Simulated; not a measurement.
Single-point calculation of SrTiO3

System: SrTiO3 (Pm-3m, 5 atoms in the cell).
Method: DFT PBE, scalar-relativistic, plane waves, PAW, spin-polarised.

The structure derives from a Materials Project entry.

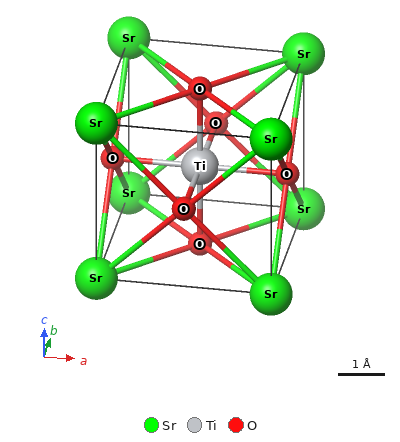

Fig. 1: The input geometry (ball-and-stick view of the cell of the calculation, seen at an oblique angle). An atom can appear more than once, as a periodic image.

The input:
```yaml
crystal:
  lattice:
    - [3.91270131, 0.0, 0.0]
    - [0.0, 3.91270131, 0.0]
    - [0.0, 0.0, 3.91270131]
  atoms:
    - { symbol: Sr, position: [0.0, 0.0, 0.0] }
    - { symbol: Ti, position: [0.5, 0.5, 0.5], spin: 1.0 }
    - { symbol: O, position: [0.5, 0.0, 0.5] }
    - { symbol: O, position: [0.5, 0.5, 0.0] }
    - { symbol: O, position: [0.0, 0.5, 0.5] }
basis:
  ecutwfc: 420
kpoints:
  mp_grid: { grid: [6, 6, 6] }
hamiltonian:
  xc: pbe
scf:
  occupations: { method: gaussian, width: 0.1 }
  lower_state_search: "off"
output:
  forces: true
  stress: true
  eigenvalues: true
  populations: true
magnetization:
  spin_polarized: true
```

Hardware: 2 threads of Arm Neoverse V2, 24 GiB of memory available, shared host.

Launch command:
```bash
dft run input.yaml --threads 2 --pin off --max-ram 5120MiB --backend cpu --events-out ev --progress --plain --runs-dir out
```

What the program printed:
```
Engine: dft, aarch64-unknown-linux-gnu
Pseudopotentials: kind: paw
Pseudopotential: Sr, paw, valence charge 10, recommended cutoff 420 eV (normal), Sr.paw
Pseudopotential: Ti, paw, valence charge 12, recommended cutoff 420 eV (normal), Ti.paw
Pseudopotential: O, paw, valence charge 6, recommended cutoff 420 eV (normal), O.paw
Functional definition: PBE
  parameter kappa = 0.804
  parameter beta = 0.06672455060314922
  exchange = pbe_x(kappa = kappa, mu = beta*pi^2/3)
  correlation = pbe_c(beta = beta)
Crystal: 5 atoms, lattice volume = 59.900 Å³
Basis set: ecut = 420 eV, 1189 PW (Γ), exchange–correlation on 54×54×54 points (8 copies of the dense FFT grid, shifted against one another)
Bands: 26, of which v1, the nominal top of the filled ones, is band 20 counted from 1 (19 counted from 0)
Symmetry: 48 space group operations
Space group: Pm-3m (ITA 221), of the structure as read, at distance tolerance 3.9e-5 Å
Magnetic group: BNS 221.92 (UNI 1594), of the structure as read, at distance tolerance 3.9e-5 Å
k-points: 20 of 216
Non-local potential: Sr, projectors of the file, l = 0: 3, l = 1: 2, l = 2: 2
Non-local potential: Ti, projectors of the file, l = 0: 3, l = 1: 2, l = 2: 3, l = 3: 1
Non-local potential: O, projectors of the file, l = 0: 2, l = 1: 2, l = 2: 1
PAW form: soft (Blöchl's): semilocal exchange-correlation on the pseudo side does not see the compensation charge
PAW one-centre angular grid: Sr, 110 points (default); XC on 64 Gauss nodes
PAW one-centre angular grid: Ti, 590 points (default); XC on 64 Gauss nodes
PAW one-centre angular grid: O, 110 points (default); XC on 64 Gauss nodes
Initial density: superposition of atomic densities (chi_scale 0.1, normalization cell, long waves kept (reshape's long-wave potential 0.00 eV rms))
Starting moments: Σ|m| = 1 μB on 1 of 5 sites
Initial wavefunctions: pseudopotential atomic-orbital guess
Functional: x = pbe(κ = 0.804, μ = 0.2195149727645171), c = pbe(β = 0.06672455060314922)
SCF iter   1: F=—  HF=-7754.487877 eV  |F-HF|=—  |Δ(HF+E_count)|=         —  Δρ=4.69e-2 (↑4.69e-2 ↓3.45e-2)  dr2=1.41e0  dr2_m=5.86e-1  M=0.000 μB ∫|m|=0.219 μB  β_m=0.30  ethr=3.10e-3  ⟨swp⟩=7.1  Hψ=5358  notcnv=0
preconditioner: auto → Resta (q_TF=auto, 2.551 Å⁻¹)  ε∞=5.0  [insulator: Δε(μ)=1.872 eV  Ē_g=13.174 eV  σ=0.100 eV  W_gap=1.00  n_scr=18 (ndim 8)  ℏωp=26.3 eV  f_vac=0.000  D(μ)=0.00/eV (n_scr^D=0)  ε∞_Penn≈5.0]
spin=Collinear: Resta preconditioning applied to the charge; magnetization (m = ρ↑ − ρ↓) channel mixes plain (no charge-response kernel on spin).
SCF iter   2: F=—  HF=-7754.442627 eV  |F-HF|=—  |Δ(HF+E_count)|=   4.52e-2  Δρ=3.16e-2 (↑3.16e-2 ↓2.75e-2)  dr2=6.77e-1  dr2_m=3.03e-1  M=0.000 μB ∫|m|=0.187 μB  β_m=0.30  ethr=3.10e-3  ⟨swp⟩=2.1  Hψ=1533  notcnv=0  defer=72
SCF iter   3: F=—  HF=-7754.405549 eV  |F-HF|=—  |Δ(HF+E_count)|=   3.71e-2  Δρ=1.98e-2 (↑1.61e-2 ↓1.98e-2)  dr2=7.53e-2  dr2_m=1.58e-1  M=0.000 μB ∫|m|=0.158 μB  β_m=0.30  ethr=1.69e-3  ⟨swp⟩=2.5  Hψ=1984  notcnv=0  defer=74
SCF iter   4: F=—  HF=-7754.437019 eV  |F-HF|=—  |Δ(HF+E_count)|=   3.15e-2  Δρ=1.38e-2 (↑1.21e-2 ↓1.38e-2)  dr2=1.77e-2  dr2_m=8.57e-2  M=0.000 μB ∫|m|=0.124 μB  β_m=0.30  ethr=1.88e-4  ⟨swp⟩=2.1  Hψ=1838  notcnv=0  defer=74
SCF iter   5: F=—  HF=-7754.457437 eV  |F-HF|=—  |Δ(HF+E_count)|=   2.04e-2  Δρ=9.48e-3 (↑9.16e-3 ↓9.48e-3)  dr2=2.30e-3  dr2_m=4.68e-2  M=0.000 μB ∫|m|=0.098 μB  β_m=0.30  ethr=4.42e-5  ⟨swp⟩=2.1  Hψ=1759  notcnv=0  defer=74
SCF iter   6: F=—  HF=-7754.465422 eV  |F-HF|=—  |Δ(HF+E_count)|=   7.99e-3  Δρ=7.15e-3 (↑7.15e-3 ↓6.63e-3)  dr2=5.64e-4  dr2_m=2.58e-2  M=0.000 μB ∫|m|=0.077 μB  β_m=0.30  ethr=5.75e-6  ⟨swp⟩=1.9  Hψ=1343  notcnv=0  defer=74
SCF iter   7: F=—  HF=-7754.469686 eV  |F-HF|=—  |Δ(HF+E_count)|=   4.26e-3  Δρ=5.12e-3 (↑5.07e-3 ↓5.12e-3)  dr2=4.25e-5  dr2_m=1.42e-2  M=0.000 μB ∫|m|=0.062 μB  β_m=0.30  ethr=1.41e-6  ⟨swp⟩=2.0  Hψ=1682  notcnv=0  defer=74
Mixer restart at iter 7: flushing history
spin-set hold released at iteration 7 (site moments contracting): the magnetisation degrees of freedom join the quasi-Newton model from the next iteration; the mixer history was flushed
SCF iter   8: F=—  HF=-7754.471863 eV  |F-HF|=—  |Δ(HF+E_count)|=   2.18e-3  Δρ=3.81e-3 (↑3.81e-3 ↓3.80e-3)  dr2=2.40e-5  dr2_m=7.94e-3  M=0.000 μB ∫|m|=0.049 μB  β_m=0.65  ethr=1.06e-7  ⟨swp⟩=2.1  Hψ=1841  notcnv=0  defer=73
SCF iter   9: F=—  HF=-7754.474751 eV  |F-HF|=—  |Δ(HF+E_count)|=   2.89e-3  Δρ=4.34e-4 (↑2.48e-4 ↓4.34e-4)  dr2=3.14e-5  dr2_m=6.15e-5  M=0.000 μB ∫|m|=0.008 μB  β_m=0.82  ethr=6.00e-8  ⟨swp⟩=3.0  Hψ=2109  notcnv=0  defer=73
SCF iter  10: F=—  HF=-7754.475768 eV  |F-HF|=—  |Δ(HF+E_count)|=   1.02e-3  Δρ=3.20e-4 (↑3.20e-4 ↓1.17e-4)  dr2=1.02e-4  dr2_m=8.41e-6  M=0.000 μB ∫|m|=0.003 μB  β_m=0.82  ethr=6.00e-8  ⟨swp⟩=2.3  Hψ=1823  notcnv=0  defer=73
SCF iter  11: F=—  HF=-7754.475755 eV  |F-HF|=—  |Δ(HF+E_count)|=   1.31e-5  Δρ=1.14e-4 (↑2.95e-5 ↓1.14e-4)  dr2=9.17e-6  dr2_m=1.54e-6  M=0.000 μB ∫|m|=0.001 μB  β_m=0.82  ethr=6.00e-8  ⟨swp⟩=2.0  Hψ=1770  notcnv=0  defer=73
SCF iter  12: F=—  HF=-7754.475754 eV  |F-HF|=—  |Δ(HF+E_count)|=   6.45e-7  Δρ=1.80e-5 (↑8.97e-6 ↓1.80e-5)  dr2=2.02e-7  dr2_m=7.08e-8  M=0.000 μB ∫|m|=0.000 μB  β_m=0.84  ethr=2.29e-8  ⟨swp⟩=1.8  Hψ=1269  notcnv=0  defer=73
iter 13 did not close the SCF: its close was put off for a magnetic moment that had not settled (scf_convergence_deferred on its scf_iter line)
SCF iter  13: F=-7754.475754 eV  HF=-7754.475754 eV  |F-HF|=1.85e-9  |Δ(HF+E_count)|=   1.16e-8  Δρ=3.58e-6 (↑9.77e-7 ↓3.58e-6)  dr2=4.96e-9  dr2_m=2.20e-9  M=0.000 μB ∫|m|=0.000 μB  β_m=0.84  ethr=2.50e-10  ⟨swp⟩=10.9  Hψ=4631  notcnv=0
SCF iter  14: F=-7754.475754 eV  HF=-7754.475754 eV  |F-HF|=2.18e-11  |Δ(HF+E_count)|=  8.19e-10  Δρ=4.25e-7 (↑3.84e-7 ↓4.25e-7)  dr2=2.44e-10  dr2_m=3.15e-11  M=0.000 μB ∫|m|=0.000 μB  ethr=1.24e-11  ⟨swp⟩=1.4  Hψ=2496  notcnv=0
WARN: the starting moments were not kept: the SCF closed with an absolute magnetisation of 4.0e-6 μB, where they sum to 1 μB in size (1 site). That is at most 0.1 of that sum. Measured as dr2_m measures the in/out step, that magnetisation stands 3.0e-12 eV from none, at or under the dr2_threshold of 1.0e-7 eV: it is no larger than a step whose dr2_m would equal this threshold. The system may hold no moment; this SCF shows only that its start led to no more than that. To try another start: raise the starting moments (crystal.atoms[].spin, magnetization.per_species, magnetization.initial_magnetization, or on a non-collinear deck that types none of these the spinor_matrix: blocks that start its atoms; where the total moment is fixed, keep their sum and leave initial_magnetization as it is; typed ones take the place of any that the run laid by itself, positive ones on a crystal's lanthanoids without a Hubbard term where scf.initial_density.shell_occupations: [] is typed) or, if the notice of its spin-set hold's release reads "site moments contracting" or "site moments show no strong build", lengthen the hold (scf.mixing.spin_hold: { on: { confirm: 4 } }). Each may lead to a state that holds a moment. A second SCF, from the converged charge density, with the starting moments and any scf.initial_density.shell_occupations laid on it anew, would have followed, and was not run: the deck does not ask for one (magnetization.retry_lost_moments is false, the default). To let it run, set magnetization.retry_lost_moments: true and run the deck again, where that key's refused combinations let it; where memory then withholds it, that run's warning says so.
SCF 1 converged in 14 iterations: F = -7754.475754 eV  dr2 = 2.44e-10
  greatest PAW one-centre occupation: 0.999 electrons in one spin orbital (limit 2), on the Ti atom at site 1 (counted from 0), in its partial waves of l = 0
```

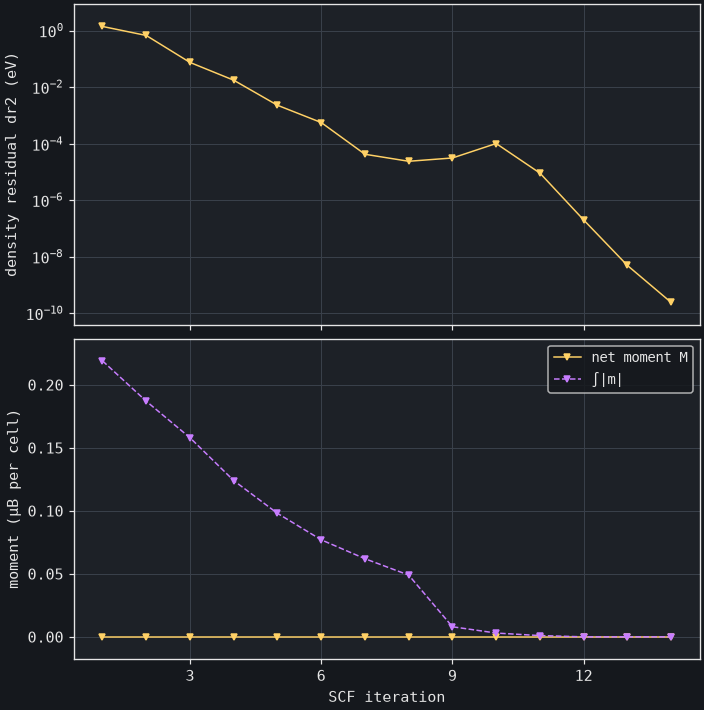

Fig. 2: Convergence of the self-consistent field: density residual dr2 and magnetic moment against the SCF iteration. The residual comes down, with one marked jump up, by a factor of about 3, at step 10. The net moment stays at 0.0 μB per cell, and ∫|m| falls to zero.

```
SCF converged after 14 iterations
Magnetization: 0.0000 μB (20.0000 up, 20.0000 down)
Absolute magnetization: 0.0000 μB (∫|ρ↑−ρ↓|, with the PAW one-centre terms)
Spin contamination: 0.0000 ħ² per cell (⟨S²⟩ above its minimum at these occupations)
Per-site moments (μB) at R_I (Å): [(2.2747907705188202e-7, 1.1412627719866262), (-3.312886765130246e-7, 0.8069946451875001), (-4.0062635116521214e-7, 0.8069946451875001), (-4.006263512766119e-7, 0.8069946451875001), (-4.0062635126099913e-7, 0.8069946451875001)]
Free energy (F): -7754.475754 eV
Harris-Foulkes:  -7754.475754 eV  (|F-HF|=2.18e-11)
Internal energy: -7754.475754 eV  (E = F + TS)
E sigma→0 (E₀):  -7754.475754 eV
Fermi energy:    10.849099 eV
--- Per-component energies (eV) ---
  E_band       = -208.111320
  E_kinetic    = 1047.859806
  E_local      = -2391.654138  (includes V_loc(G=0)·N_el)
  E_nonlocal   = 347.977570
  E_hartree    = 837.107356
  E_xc         = -496.501718
  E_vxc        = -572.293385  (∫ρ·V_xc dr)
  E_paw        = -4213.660875  (= ΣΔE_a)
  E_vpaw       = -314.223023  (= ΣTr[D̂ρ^β])
  E_aug_tail   = 0.007579  (compensation charges beyond the density's cutoff)
  E_ewald      = -2885.611335
  E_smearing   = -0.000000  (= −TS)
  E_closure    = -0.000000  (closes the sum)
  Σ components = -7754.475754   (vs F -7754.475754, Δ=0.00e0)
--- Forces (eV/Å), atoms counted from 1 ---
  atom   1  Sr    -0.00000000    -0.00000000    -0.00000000
  atom   2  Ti     0.00000000    -0.00000000     0.00000000
  atom   3  O      0.00000000    -0.00000000    -0.00000000
  atom   4  O      0.00000000    -0.00000000    -0.00000000
  atom   5  O      0.00000000    -0.00000000     0.00000000
  max |Σ_I F_I| component: 5.56e-29 eV/Å
--- Stress (GPa, compression-positive) ---
        3.221358       0.000000       0.000000
        0.000000       3.221358       0.000000
        0.000000      -0.000000       3.221358
  P = ⅓ Tr σ = 3.2214 GPa (32.214 kbar)
--- Band table (eV; the first three rows and the last of 40) ---
  k-point 0 ↑: bands = ["-46.5069", "-22.8207", "-22.7649", "-22.7649", "-22.7649", "-7.4849", "-6.5070", "-6.5070", "-4.8145", "-4.8145", "-4.8145", "7.1042", "7.1042", "7.1042", "8.7487", "8.7487", "8.7487", "9.5628", "9.5628", "9.5628", "11.7863", "11.7863", "11.7863", "14.2159", "14.2159", "15.3422"]
  k-point 1 ↑: bands = ["-46.5066", "-22.8567", "-22.7642", "-22.7642", "-22.7403", "-7.5008", "-6.5005", "-6.4974", "-4.8029", "-4.8029", "-4.6445", "6.7563", "7.0883", "7.0883", "8.4156", "8.4156", "8.5249", "8.8120", "9.4150", "9.4150", "11.8256", "12.3516", "12.3516", "14.2208", "14.9529", "15.7775"]
  k-point 2 ↑: bands = ["-46.5059", "-22.9062", "-22.7627", "-22.7627", "-22.7131", "-7.6181", "-6.4780", "-6.3252", "-4.7797", "-4.7797", "-4.3639", "6.0128", "7.0743", "7.0743", "7.8139", "7.8468", "7.8468", "8.1317", "9.2511", "9.2511", "11.9070", "13.2706", "13.2706", "14.2268", "15.9834", "16.7408"]
  k-point 19 ↓: bands = ["-46.5032", "-22.8274", "-22.8274", "-22.8274", "-22.7612", "-6.1537", "-6.1537", "-6.1537", "-5.0744", "-5.0744", "-5.0744", "5.3042", "5.7728", "5.7728", "6.2063", "6.2063", "6.2063", "9.9117", "9.9117", "9.9117", "14.3623", "14.3623", "14.3623", "16.8660", "16.8660", "16.8660"]
--- Löwdin populations: 5 sites ---
  site symbol       q [e]    m [muB]
     0     Sr      8.2693     0.0000
     1     Ti     10.8035    -0.0000
     2      O      6.8716    -0.0000
     3      O      6.8716    -0.0000
     4      O      6.8716    -0.0000
  spilling = 0.007814 (of n_electrons = 40.000000)
```

File populations.tsv:
```
# site	symbol	l	j	q_up	q_dn
# orbitals = lowdin
# n_electrons = 40.000000
# spilling = 0.007814
0	Sr	0_4S	-	0.978157	0.978157
0	Sr	0_5S	-	0.168701	0.168701
0	Sr	1_4P	-	2.987774	2.987774
1	Ti	0_3S	-	0.955390	0.955390
1	Ti	0_4S	-	0.246231	0.246231
1	Ti	1_3P	-	2.993674	2.993674
1	Ti	2_3D	-	1.206441	1.206442
2	O	0_2S	-	0.893699	0.893699
2	O	1_2P	-	2.542087	2.542087
3	O	0_2S	-	0.893699	0.893699
3	O	1_2P	-	2.542087	2.542087
4	O	0_2S	-	0.893699	0.893699
4	O	1_2P	-	2.542087	2.542087
```

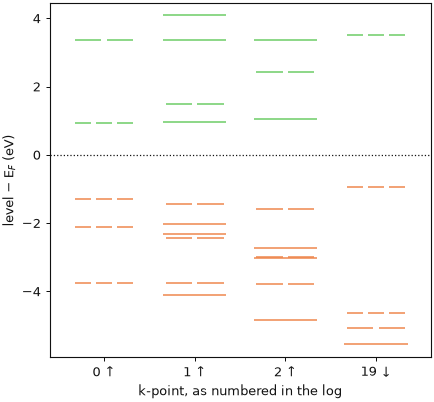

Fig. 3: Kohn–Sham levels near the Fermi level (dotted) at the few k-points that the log prints; levels within 0.02 eV of each other stand side by side. Among these points the highest filled and lowest empty levels are 1.87 eV apart, which is the gap on the mesh.

Summary:

| quantity | value |
| --- | --- |
| outcome | converged |
| space group (tolerance 0.01 Å) | Pm-3m (221) |
| electrons treated | 40 |
| free energy | −7754.4758 eV |
| Fermi energy | 10.849 eV |
| gap on the k-point mesh | 1.87 eV |
| net moment of the cell | 0.00 μB |
| integrated absolute moment | 0.00 μB |
| pressure | 3.22 GPa |
| largest force (length of the vector) | under 0.001 eV/Å |
| wall time | 3.3 s (CPU time 6.2 s) |
| peak memory | 0.34 GiB |

Notes:

Warnings of the run: some starting moments were not kept.
